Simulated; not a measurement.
Single-point calculation, with input and output: Lu$_{2}$Cr$_{2}$C$_{3}$ (part 1 of 2)

System: Lu$_{2}$Cr$_{2}$C$_{3}$ (C2/m, 7 atoms in the cell).
Method: DFT PBEsol, scalar-relativistic, plane waves, PAW, spin-polarised.

The structure derives from a Materials Project entry. Figures and captions count atoms from 1; the log counts them from 0 in places.

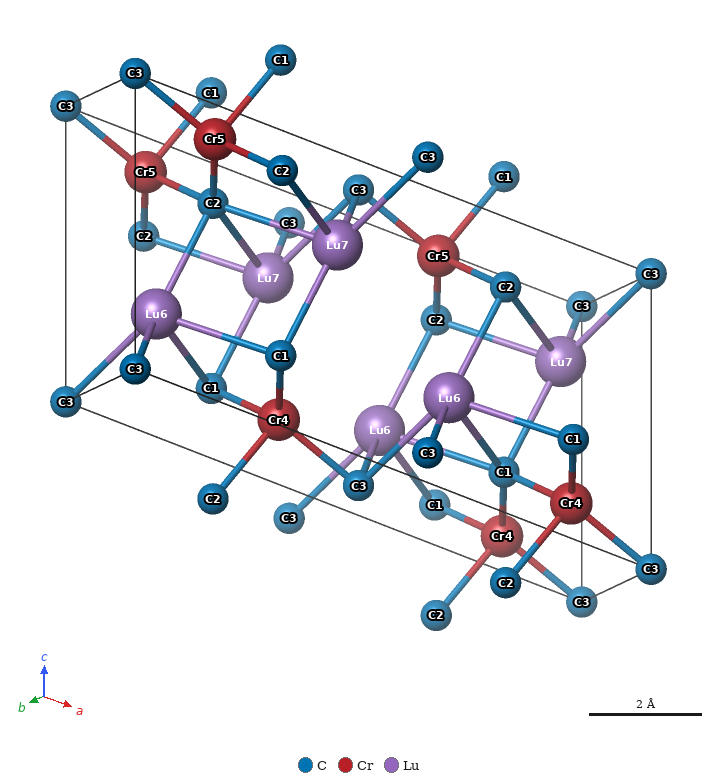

**Figure 1.** The input geometry (ball-and-stick view of the cell 2 times as large as that of the calculation, set on its symmetry axes, seen at an oblique angle; bonded neighbours outside the cell are drawn too; atoms are numbered from 1 in the order of the input). An atom can appear more than once, as a periodic image. Near neighbours in the periodic cell (some may lie outside the picture): C has 3 Cr at 1.95 to 2.00 Å and 3 Lu at 2.38 to 2.58 Å; C has 2 Cr at 1.89 Å and 4 Lu at 2.42 Å; Cr has 4 C at 1.89 to 2.00 Å; Lu has 5 C at 2.38 to 2.58 Å.

## The input
```yaml
crystal:
  lattice:
    - [5.21081558, -1.65541351, 0.0]
    - [5.21081558, 1.65541351, 0.0]
    - [-1.52081417, 0.0, 5.19177233]
  atoms:
    - { symbol: C, position: [0.28203655, 0.28203655, 0.23625342] }
    - { symbol: C, position: [0.71796345, 0.71796345, 0.76374658] }
    - { symbol: C, position: [0.0, 0.0, 0.0] }
    - { symbol: Cr, position: [0.84536559, 0.84536559, 0.11828732], spin: 2.0 }
    - { symbol: Cr, position: [0.15463441, 0.15463441, 0.88171268], spin: 2.0 }
    - { symbol: Lu, position: [0.608099, 0.608099, 0.31501836] }
    - { symbol: Lu, position: [0.391901, 0.391901, 0.68498164] }
basis:
  ecutwfc: 420
kpoints:
  mp_grid: { grid: [6, 6, 4] }
hamiltonian:
  xc: pbesol
scf:
  occupations: { method: gaussian, width: 0.1 }
  lower_state_search: "off"
output:
  forces: true
  stress: true
  eigenvalues: true
  populations: true
magnetization:
  spin_polarized: true
```

Machine: 8 threads of Intel Xeon (Sapphire Rapids), 32 GiB of memory available, shared host.

Launched with:
```bash
dft run input.yaml --threads 8 --pin off --max-ram 14336MiB --backend cpu --events-out ev --progress --plain --runs-dir out
```

## What the program printed
```
Lu: projections on atomic orbitals take those of the free atom [Kr 4d10] 4f14 5s2 5p6 5d1 6s2, of charge +0.00 (hamiltonian.pseudopotentials.projection_atoms); the dataset's partial waves leave at most 5.1e-5 of an orbital's norm unspanned inside its sphere
Engine: dft, x86_64-unknown-linux-gnu
Pseudopotentials: kind: paw
Pseudopotential: C, paw, valence charge 4, recommended cutoff 420 eV (normal), C.paw
Pseudopotential: Cr, paw, valence charge 14, recommended cutoff 420 eV (normal), Cr.paw
Pseudopotential: Lu, paw, valence charge 25, recommended cutoff 420 eV (normal), Lu.paw
Functional definition: PBEsol
  exchange = pbesol_x
  correlation = pbesol_c
Crystal: 7 atoms, lattice volume = 89.569 Å³
Basis set: ecut = 420 eV, 1759 PW (Γ), exchange–correlation on 80×80×80 points (8 copies of the dense FFT grid, shifted against one another)
Bands: 57, of which v1, the nominal top of the filled ones, is band 45 counted from 1 (44 counted from 0)
Symmetry: 4 space group operations
Space group: C2/m (ITA 12), of the structure as read, at distance tolerance 4.5e-5 Å
Magnetic group: BNS 12.58 (UNI 65), of the structure as read, at distance tolerance 4.5e-5 Å
k-points: 47 of 144
Non-local potential: C, projectors of the file, l = 0: 2, l = 1: 2, l = 2: 1
Non-local potential: Cr, projectors of the file, l = 0: 3, l = 1: 2, l = 2: 3, l = 3: 1
Non-local potential: Lu, projectors of the file, l = 0: 3, l = 1: 2, l = 2: 2, l = 3: 3
PAW form: soft (Blöchl's): semilocal exchange-correlation on the pseudo side does not see the compensation charge
PAW frozen core: C, regenerated for the run's functional, and the local potential with it (the file was generated under x = pbe(κ = 0.804, μ = 0.2195149727645171), c = pbe(β = 0.06672455060314922))
PAW frozen core: Cr, regenerated for the run's functional, and the local potential with it (the file was generated under x = pbe(κ = 0.804, μ = 0.2195149727645171), c = pbe(β = 0.06672455060314922))
PAW frozen core: Lu, regenerated for the run's functional, and the local potential with it (the file was generated under x = pbe(κ = 0.804, μ = 0.2195149727645171), c = pbe(β = 0.06672455060314922))
PAW one-centre angular grid: C, 110 points (default); XC on 64 Gauss nodes
PAW one-centre angular grid: Cr, 590 points (default); XC on 64 Gauss nodes
PAW one-centre angular grid: Lu, 590 points (default); XC on 64 Gauss nodes
Initial density: superposition of atomic densities (chi_scale 0.1, normalization cell, long waves kept (reshape's long-wave potential 0.04 eV rms))
Starting moments: Σ|m| = 4 μB on 2 of 7 sites
Initial wavefunctions: pseudopotential atomic-orbital guess
Functional: x = pbesol(κ = 0.804, μ = 0.12345679012345678), c = pbesol(β = 0.046)
SCF iter   1: F=—  HF=-36686.180560 eV  |F-HF|=—  |Δ(HF+E_count)|=         —  Δρ=2.62e-1 (↑2.62e-1 ↓1.01e-1)  dr2=1.65e2  dr2_m=6.77e0  M=0.504 μB ∫|m|=0.773 μB  β_m=0.30  ethr=3.10e-3  ⟨swp⟩=6.6  Hψ=23319  notcnv=0
preconditioner: auto → Kerker (q_TF=auto, 2.730 Å⁻¹)  [metal: Δε(μ)=0.013 eV  Ē_g=13.810 eV  σ=0.100 eV  W_gap=0.07  n_scr=36 (ndim 8)  ℏωp=32.8 eV  f_vac=0.000  D(μ)=2.71/eV (n_scr^D=16)]
spin=Collinear: Kerker preconditioning applied to the charge; magnetization (m = ρ↑ − ρ↓) channel mixes plain (no charge-response kernel on spin).
SCF iter   2: F=—  HF=-36664.942297 eV  |F-HF|=—  |Δ(HF+E_count)|=    2.12e1  Δρ=5.46e-2 (↑5.46e-2 ↓3.49e-2)  dr2=5.91e0  dr2_m=8.92e-1  M=1.529 μB ∫|m|=2.026 μB  β_m=0.30  ethr=3.10e-3  ⟨swp⟩=5.5  Hψ=16571  notcnv=0  defer=487
SCF iter   3: F=—  HF=-36664.155893 eV  |F-HF|=—  |Δ(HF+E_count)|=   7.86e-1  Δρ=3.97e-2 (↑2.24e-2 ↓3.97e-2)  dr2=8.93e-1  dr2_m=4.78e-1  M=1.379 μB ∫|m|=1.984 μB  β_m=0.30  ethr=3.10e-3  ⟨swp⟩=4.1  Hψ=9176  notcnv=0  defer=489
SCF iter   4: F=—  HF=-36664.466817 eV  |F-HF|=—  |Δ(HF+E_count)|=   3.11e-1  Δρ=5.40e-2 (↑5.40e-2 ↓9.55e-3)  dr2=3.33e0  dr2_m=6.00e-1  M=1.104 μB ∫|m|=1.585 μB  β_m=0.30  ethr=9.92e-4  ⟨swp⟩=5.2  Hψ=12759  notcnv=0  defer=486
SCF iter   5: F=—  HF=-36664.091840 eV  |F-HF|=—  |Δ(HF+E_count)|=   3.75e-1  Δρ=2.37e-2 (↑1.16e-2 ↓2.37e-2)  dr2=3.15e-1  dr2_m=2.28e-1  M=1.111 μB ∫|m|=1.667 μB  β_m=0.30  ethr=9.92e-4  ⟨swp⟩=4.7  Hψ=11789  notcnv=0  defer=487
SCF iter   6: F=—  HF=-36664.119801 eV  |F-HF|=—  |Δ(HF+E_count)|=   2.80e-2  Δρ=2.37e-2 (↑2.37e-2 ↓8.79e-3)  dr2=3.25e-1  dr2_m=2.03e-1  M=1.003 μB ∫|m|=1.488 μB  β_m=0.30  ethr=3.49e-4  ⟨swp⟩=3.0  Hψ=10225  notcnv=0  defer=485
SCF iter   7: F=—  HF=-36664.107567 eV  |F-HF|=—  |Δ(HF+E_count)|=   1.22e-2  Δρ=1.43e-2 (↑1.43e-2 ↓1.02e-2)  dr2=2.17e-2  dr2_m=1.20e-1  M=0.967 μB ∫|m|=1.431 μB  β_m=0.30  ethr=3.49e-4  ⟨swp⟩=2.3  Hψ=7068  notcnv=0  defer=482
Mixer restart at iter 7: flushing history
spin-set hold released at iteration 7 (site moments contracting): the magnetisation degrees of freedom join the quasi-Newton model from the next iteration; the mixer history was flushed
SCF iter   8: F=—  HF=-36664.118892 eV  |F-HF|=—  |Δ(HF+E_count)|=   1.13e-2  Δρ=1.05e-2 (↑8.98e-3 ↓1.05e-2)  dr2=1.17e-2  dr2_m=7.66e-2  M=0.930 μB ∫|m|=1.373 μB  β_m=0.65  ethr=2.41e-5  ⟨swp⟩=2.2  Hψ=10080  notcnv=0  defer=477
SCF iter   9: F=—  HF=-36664.151173 eV  |F-HF|=—  |Δ(HF+E_count)|=   3.23e-2  Δρ=1.25e-2 (↑1.25e-2 ↓1.67e-3)  dr2=1.48e-1  dr2_m=3.66e-2  M=0.801 μB ∫|m|=1.157 μB  β_m=0.80  ethr=1.30e-5  ⟨swp⟩=2.5  Hψ=10130  notcnv=0  defer=477
SCF iter  10: F=—  HF=-36664.152894 eV  |F-HF|=—  |Δ(HF+E_count)|=   1.72e-3  Δρ=3.80e-3 (↑3.80e-3 ↓7.91e-4)  dr2=1.25e-2  dr2_m=3.90e-3  M=0.639 μB ∫|m|=0.885 μB  β_m=0.87  ethr=1.30e-5  ⟨swp⟩=2.7  Hψ=11591  notcnv=0  defer=475
SCF iter  11: F=—  HF=-36664.156221 eV  |F-HF|=—  |Δ(HF+E_count)|=   3.33e-3  Δρ=2.12e-3 (↑2.12e-3 ↓1.46e-3)  dr2=4.02e-3  dr2_m=1.62e-3  M=0.574 μB ∫|m|=0.774 μB  β_m=0.70  ethr=1.30e-5  ⟨swp⟩=3.2  Hψ=10739  notcnv=0  defer=463
SCF iter  12: F=—  HF=-36664.155702 eV  |F-HF|=—  |Δ(HF+E_count)|=   5.19e-4  Δρ=1.49e-3 (↑6.14e-4 ↓1.49e-3)  dr2=4.10e-3  dr2_m=2.82e-4  M=0.483 μB ∫|m|=0.631 μB  β_m=0.85  ethr=4.46e-6  ⟨swp⟩=3.0  Hψ=11131  notcnv=0  defer=463
SCF iter  13: F=—  HF=-36664.156108 eV  |F-HF|=—  |Δ(HF+E_count)|=   4.06e-4  Δρ=5.72e-4 (↑2.61e-4 ↓5.72e-4)  dr2=2.26e-4  dr2_m=1.14e-4  M=0.409 μB ∫|m|=0.527 μB  β_m=0.93  ethr=4.46e-6  ⟨swp⟩=2.0  Hψ=7610  notcnv=0  defer=463
SCF iter  14: F=—  HF=-36664.156366 eV  |F-HF|=—  |Δ(HF+E_count)|=   2.58e-4  Δρ=3.43e-4 (↑3.43e-4 ↓2.04e-4)  dr2=4.35e-5  dr2_m=5.81e-5  M=0.360 μB ∫|m|=0.461 μB  β_m=0.96  ethr=2.51e-7  ⟨swp⟩=3.0  Hψ=10800  notcnv=0  defer=463
SCF iter  15: F=—  HF=-36664.156512 eV  |F-HF|=—  |Δ(HF+E_count)|=   1.46e-4  Δρ=1.88e-4 (↑1.07e-4 ↓1.88e-4)  dr2=1.35e-5  dr2_m=1.67e-5  M=0.309 μB ∫|m|=0.393 μB  β_m=0.98  ethr=4.83e-8  ⟨swp⟩=3.1  Hψ=12745  notcnv=0  defer=463
SCF iter  16: F=—  HF=-36664.156558 eV  |F-HF|=—  |Δ(HF+E_count)|=   4.56e-5  Δρ=8.42e-5 (↑8.42e-5 ↓6.84e-5)  dr2=2.03e-6  dr2_m=4.53e-6  M=0.274 μB ∫|m|=0.347 μB  β_m=0.99  ethr=1.50e-8  ⟨swp⟩=3.0  Hψ=12307  notcnv=0  defer=463
SCF iter  17: F=—  HF=-36664.156574 eV  |F-HF|=—  |Δ(HF+E_count)|=   1.66e-5  Δρ=4.26e-5 (↑4.26e-5 ↓1.94e-5)  dr2=1.94e-6  dr2_m=5.19e-7  M=0.243 μB ∫|m|=0.308 μB  β_m=1.00  ethr=2.26e-9  ⟨swp⟩=3.4  Hψ=13186  notcnv=0  defer=463
SCF iter  18: F=—  HF=-36664.156576 eV  |F-HF|=—  |Δ(HF+E_count)|=   1.84e-6  Δρ=2.74e-5 (↑1.76e-5 ↓2.74e-5)  dr2=1.82e-6  dr2_m=9.94e-8  M=0.235 μB ∫|m|=0.297 μB  β_m=1.00  ethr=2.16e-9  ⟨swp⟩=2.5  Hψ=10442  notcnv=0  defer=463
SCF iter  19: F=—  HF=-36664.156576 eV  |F-HF|=—  |Δ(HF+E_count)|=   1.22e-7  Δρ=1.15e-5 (↑8.16e-6 ↓1.15e-5)  dr2=2.02e-7  dr2_m=4.72e-8  M=0.232 μB ∫|m|=0.293 μB  β_m=1.00  ethr=2.02e-9  ⟨swp⟩=2.3  Hψ=8607  notcnv=0  defer=463
iter 20 did not close the SCF: its close was put off for a magnetic moment that had not settled (scf_convergence_deferred on its scf_iter line)
SCF iter  20: F=-36664.156576 eV  HF=-36664.156576 eV  |F-HF|=2.55e-8  |Δ(HF+E_count)|=   1.38e-7  Δρ=2.26e-6 (↑2.26e-6 ↓2.25e-6)  dr2=1.32e-8  dr2_m=1.03e-9  M=0.228 μB ∫|m|=0.288 μB  β_m=0.93  ethr=1.11e-10  ⟨swp⟩=16.5  Hψ=40199  notcnv=0
iter 21 did not close the SCF: its close was put off for a magnetic moment that had not settled (scf_convergence_deferred on its scf_iter line)
SCF iter  21: F=-36664.156576 eV  HF=-36664.156576 eV  |F-HF|=1.50e-8  |Δ(HF+E_count)|=   1.10e-9  Δρ=1.43e-6 (↑9.64e-7 ↓1.43e-6)  dr2=4.69e-9  dr2_m=3.41e-10  M=0.228 μB ∫|m|=0.288 μB  β_m=0.90  ethr=1.46e-11  ⟨swp⟩=3.0  Hψ=23373  notcnv=0
SCF iter  22: F=-36664.156576 eV  HF=-36664.156576 eV  |F-HF|=1.18e-9  |Δ(HF+E_count)|=   3.16e-9  Δρ=5.13e-7 (↑4.63e-7 ↓5.13e-7)  dr2=1.03e-9  dr2_m=6.25e-11  M=0.228 μB ∫|m|=0.288 μB  ethr=5.21e-12  ⟨swp⟩=2.4  Hψ=21703  notcnv=0
SCF 1 converged in 22 iterations: F = -36664.156576 eV  dr2 = 1.03e-9
  greatest PAW one-centre occupation: 1.000 electrons in one spin orbital (limit 2), on the Cr atom at site 4 (counted from 0), in its partial waves of l = 0
```

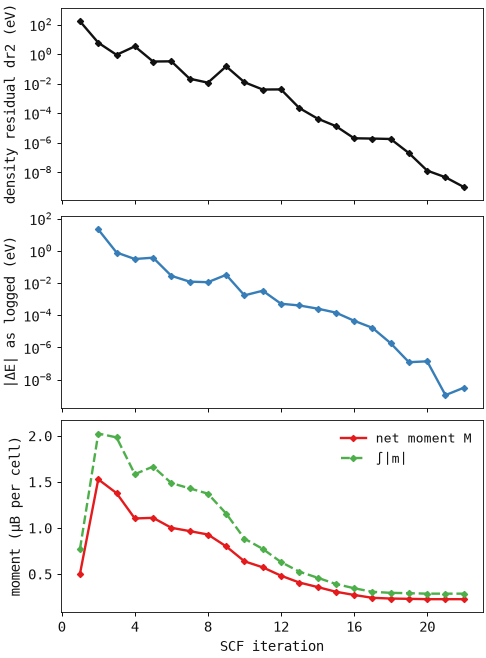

**Figure 2.** Convergence of the self-consistent field: density residual dr2, size of the energy change and magnetic moment against the SCF iteration. The residual falls unevenly and jumps up by a factor of two or more 2 times on the way down. The net moment goes from 0.5 to 0.2 μB per cell, with excursions between 0.2 and 1.5 on the way.

Time and hardware: the PBEsol single point behind this (7 atoms in its input) took 7.4 s of wall time on 8 threads of Intel Xeon Platinum 8488C (Sapphire Rapids). The machine was shared with other jobs. The program was a development build.
